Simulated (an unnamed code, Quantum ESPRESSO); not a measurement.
The system is LiCl, space group P6_3mc.

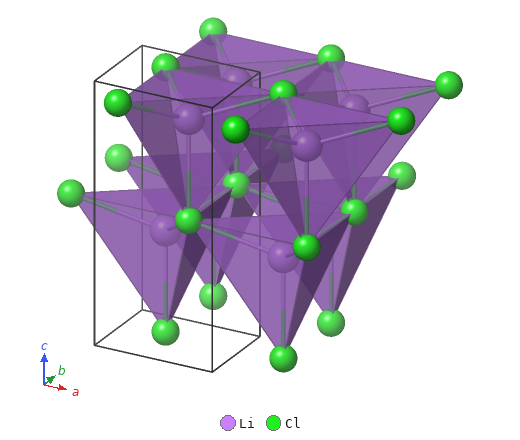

The structure (lithium purple, chlorine green). 2×2×1 cells are drawn. Some periodic images of atoms are drawn too.

The structure is hexagonal, space group P6_3mc (No. 186). The conventional cell has a = 3.798 Å, b = 3.798 Å, c = 6.038 Å, α = 90.00°, β = 90.00°, γ = 120.00°. Li has 4 Cl at 2.30 to 2.31 Å nearest. Cl has 4 Li at 2.30 to 2.31 Å nearest. Farther neighbours and most contacts between anions are not listed.

```
Li Cl
1.0
     3.79826    0.00000    0.00000
    -1.89913    3.28939    0.00000
     0.00000    0.00000    6.03784
Li Cl
2 2
Cartesian
  1.8991 1.0965 5.3066
  0.0000 2.1929 2.2877
  1.8991 1.0965 2.9954
  0.0000 2.1929 6.0143
```

Method: DFT LDA, scalar-relativistic, plane waves, PseudoDojo norm-conserving pseudopotentials (Quantum ESPRESSO 8.0 development, patched). Settings: cutoff 66 Ry, 6×6×4 k-mesh, fixed occupations, response threshold 1.00e-18, field response on, Raman on, q point (0, 0, 0).

**Question.** What does the calculation give for the high-frequency dielectric tensor?

With one main axis (hexagonal system), two principal values must be equal and the third, along that axis, is free. The principal values of the high-frequency dielectric tensor are 2.62, 2.62 and 2.66.

High-frequency dielectric tensor:

```
2.62 0.00 0.00
0.00 2.62 0.00
0.00 0.00 2.66
```

Wall times in the study that this comes from, which may hold more runs than are used here (LDA, LiCl, 4 atoms, k-mesh 6×6×4, cutoff 66 Ry), all on 8 MPI ranks of Arm Neoverse V2, shared host:

| program | run | wall time |
| --- | --- | --- |
| Quantum ESPRESSO's pw.x | SCF | 3.8 s |
| Quantum ESPRESSO's ph.x | phonons by linear response | 3.4 min |

Each time is that of one step. Some steps read the files of earlier runs, which need not all be listed here.

[Host names and launcher messages were left out of these logs when they were recorded.]

[Logs are printed without paths, hosts, clocks, repeated set-up lines and the standing remarks that a program may print on its own settings, such as how far it seeks lower states.]

[Hosts, paths, dates, database ids (printed as entryN), source tags and the programs' standing remarks are cut or masked in the printed files.]
